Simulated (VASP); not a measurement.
# Band structure of InSe, by element

InSe, hexagonal, space group P6₃/mmc (No. 194), a = 3.931 Å and c = 16.951 Å. Computed with r²SCAN in VASP (7 × 7 × 2 k-points). The size of the dots shows how much of each state lies on each element, as shares of the weight projected on atoms.

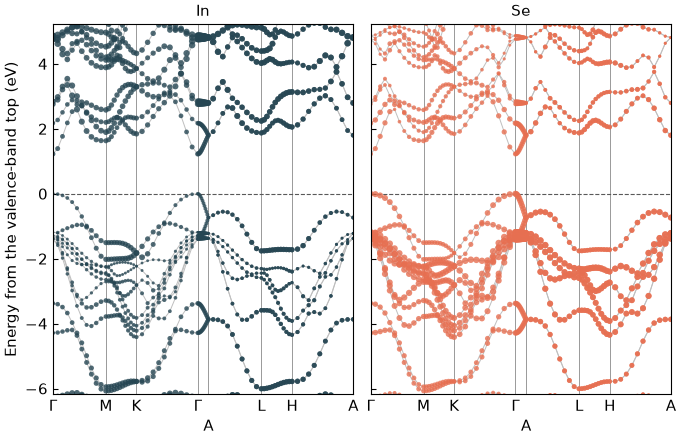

At the valence-band top, at Γ, 74 % of the weight lies on Se and 26 % on In. At the conduction-band bottom, at Γ, 52 % of the weight lies on In and 48 % on Se. Both band edges lie at Γ on this path. The gap is 1.22 eV and direct on this path, to within 0.01 eV. No spin–orbit coupling is included, which for In changes the bands noticeably. Whether InSe takes this structure at room conditions isn't tested here.

Measured cost: 6 min on 8 MPI ranks of Intel Xeon Platinum 8488C (Sapphire Rapids), shared host (VASP, SCF and bands, r2SCAN, InSe, 8 atoms, k-mesh 7×7×2, cutoff 400 eV).
